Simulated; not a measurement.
# How λ of SrPtAs changes with the meshes

SrPtAs (space group P6₃/mmc, No. 194); a = 4.239 Å and c = 8.912 Å. Computed with PBEsol. λ is the coupling constant of electrons and phonons, and the mesh of the coupling is the one on which the scattering of electrons was summed.

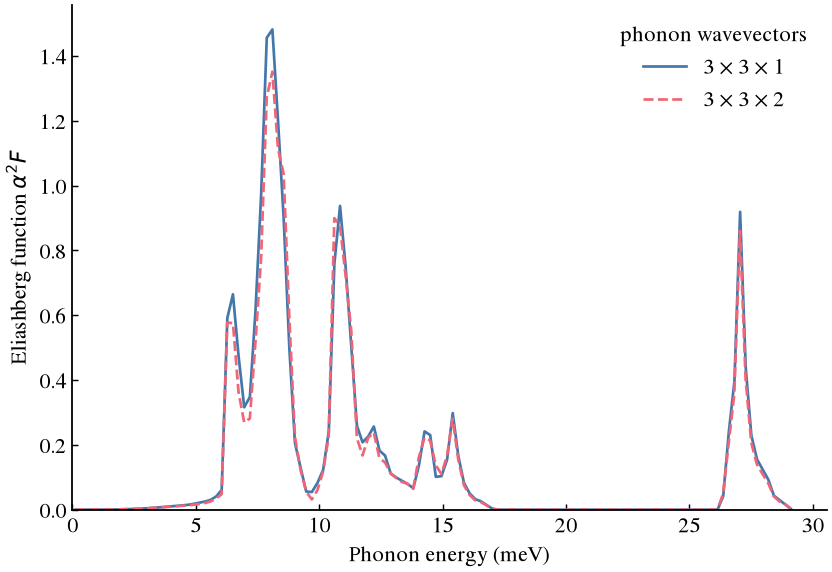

| phonon wavevectors | k-points | mesh of the coupling | λ | mean resistivity at 300 K (μΩ cm) |
| --- | --- | --- | --- | --- |
| 3 × 3 × 1 | 9 × 9 × 3 | 12 × 12 × 8 | 0.921 | 154 |
| 3 × 3 × 2 | 9 × 9 × 4 | 18 × 18 × 8 | 0.860 | 150 |

From the coarser to the finer set of meshes λ goes from 0.921 to 0.860, a change of 6.6 %. The meshes of electrons and phonons grow together, so the change belongs to both. Halving the mesh of the coupling within the last run changes λ by 7 %, so it is settled no better than that. How far the last value still is from that of endlessly fine meshes can't be read off these runs.

Spin–orbit coupling is left out; with Pt in the crystal it can change these values noticeably.

Wall times of the underlying runs (DFPT phonons and electron-phonon coupling, PBEsol, SrAsPt, 6 atoms, cutoff 420 eV), all on 1 × NVIDIA GB200 with 16 threads of Arm Neoverse V2, shared host:

| k-mesh | q-mesh | dense mesh | wall time |
| --- | --- | --- | --- |
| 9×9×3 | 3×3×1 | 12×12×8 | 47 s |
| 9×9×4 | 3×3×2 | 18×18×8 | 74 s |
